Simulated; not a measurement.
# O_i in Al₂O₃: formation energy and charge states

An O interstitial, placed in a void with 5 neighbours (O_i) in Al₂O₃ (R3̄c), in a supercell of 80 atoms. The energies are PBEsol results of an electronic-structure code. Zero on the horizontal axis is the valence edge.

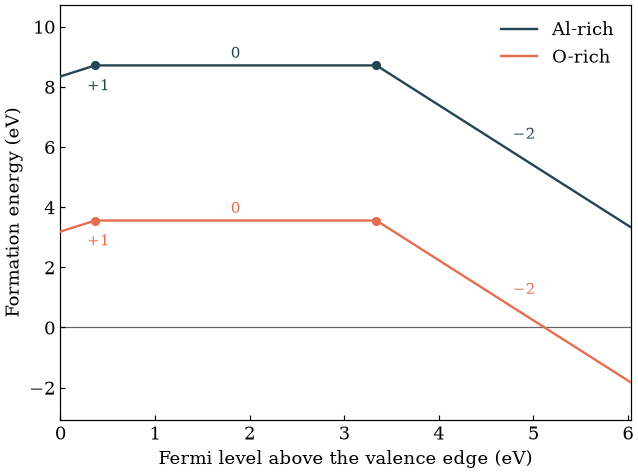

From the valence edge to the conduction edge the lowest charge state goes +1 → 0 → −2. The transition levels are ε(+1/0) = 0.37 eV and ε(0/−2) = 3.34 eV, counted from the valence edge. −1 is never the lowest state: the defect goes from 0 straight to −2, which is called negative-U behaviour. Going from Al-rich to O-rich conditions lowers all formation energies by 5.16 eV and leaves the transition levels where they are. Under O-rich conditions the energy falls below zero for some positions of the Fermi level, where the crystal would take up the defect by itself. Each limit is set by that element alone; where another compound of these elements is stable, the true range is narrower. Charge states from +1 to −2 were run. Only this site was run; in some charge states another one may be lower. Charged states carry corrections for the periodic images and the potential's zero, of up to 0.89 eV. The gap of 6.03 eV is that of PBEsol, which is as a rule too small; with a hybrid functional levels can move by an eV or more too.

Values given without a source come from calculations.

Measured cost of this study's runs, whether or not they are used above, all on 4 threads of Intel Xeon Platinum 8375C at 2.90GHz (Ice Lake), shared host:

| run | level | formula | atoms | charge | k-mesh | cutoff | runs | wall time |
| --- | --- | --- | --- | --- | --- | --- | --- | --- |
| cell relaxation | PBEsol | Al2O3 | 10 | 0 | 7×7×7 | 420 eV | 1 | 8.5 s |
| DFPT phonons | PBEsol | Al2O3 | 10 | 0 | 6×6×6 | 420 eV | 1 | 60 s |
| relaxation of atoms | PBEsol | Al32O49 | 81 | -2 to 0 | 1×1×1 | 420 eV | 2 | 33 to 59 s each |
| relaxation of atoms | PBEsol, spin-polarised | Al32O49 | 81 | -2 to +1 | 1×1×1 | 420 eV | 4 | 33 s to 2.7 min each |
| relaxation of atoms and bands | PBEsol | Al2O3 | 10 | 0 | 2×2×2 | 420 eV | 1 | 2.5 s |
| SCF, from a saved state | PBEsol | Al32O49 | 81 | -2 to 0 | 2×2×2 | 420 eV | 2 | 35 to 41 s each |
| SCF and fields at the nuclei, from a saved state | PBEsol, spin-polarised | Al32O49 | 81 | -2 to +1 | 2×2×2 | 420 eV | 4 | 81 to 94 s each |
| SCF and bands | PBEsol | Al2O3 | 10 | 0 | 4×4×4 | 420 eV | 1 | 2.6 s |
| place-levels (post-processing) | PBEsol | Al32O49 | 81 | 0 | – | – | 1 | 0.45 s |

Each time is that of one step. Some steps read the files of earlier runs, which need not all be listed here.
